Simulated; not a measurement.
# MgCo₃C: spin-wave dispersion

MgCo₃C in the cubic space group Pm3̄m; a = 3.762 Å. Magnons computed with PBEsol, from exchange couplings between the atomic moments.

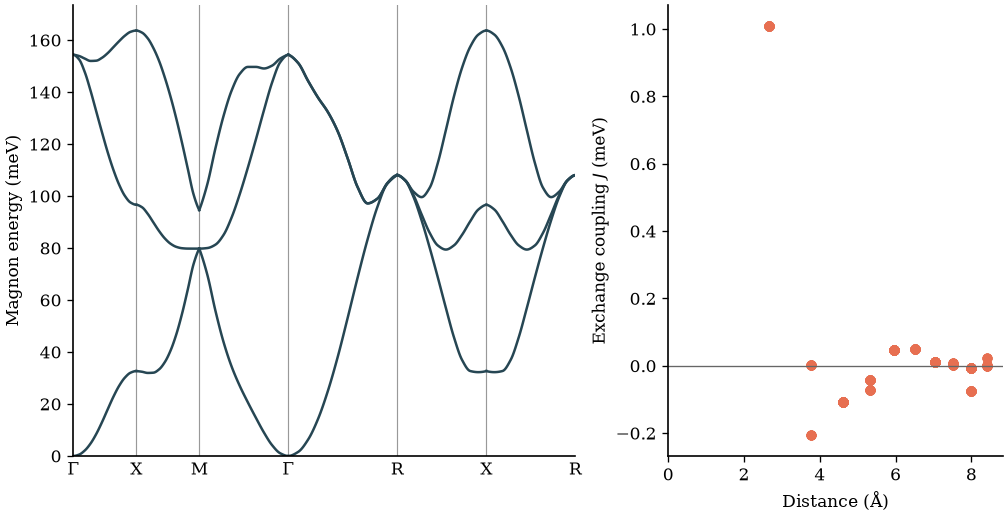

The order computed is ferromagnetic, with moments of 0.31 μB on Co. Of the magnetic orders that were compared for this material it has the lowest energy; the real crystal may still order differently. Three branches, one for each magnetic atom of the cell, reach up to 163.7 meV, at X. From Γ towards X the lowest branch starts as the square of the wavevector, as it should in a ferromagnet; the stiffness in that direction is about 92 meV Å². The right-hand panel shows the strongest couplings. The largest, 1.0 meV between Co atoms 2.66 Å apart, favours parallel moments. Energies are minus the sum of J e·e′ over all pairs, each counted twice, with unit vectors e. Spin–orbit coupling, which would open a small gap at Γ, and the damping by electron–hole excitations are left out. In a metal that damping can wash out the upper part of the spectrum.

The structure is taken as given: this run doesn't tell whether it is the form that the compound takes at room conditions.

Cost of the run (SCF, exchange couplings and bands, from a saved state, PBEsol, spin-polarised, MgCo3C, 5 atoms, k-mesh 10×10×10, cutoff 420 eV): 11 min of wall time on 4 threads of Arm Neoverse V1, shared host. The earlier runs whose files it reads are not counted.
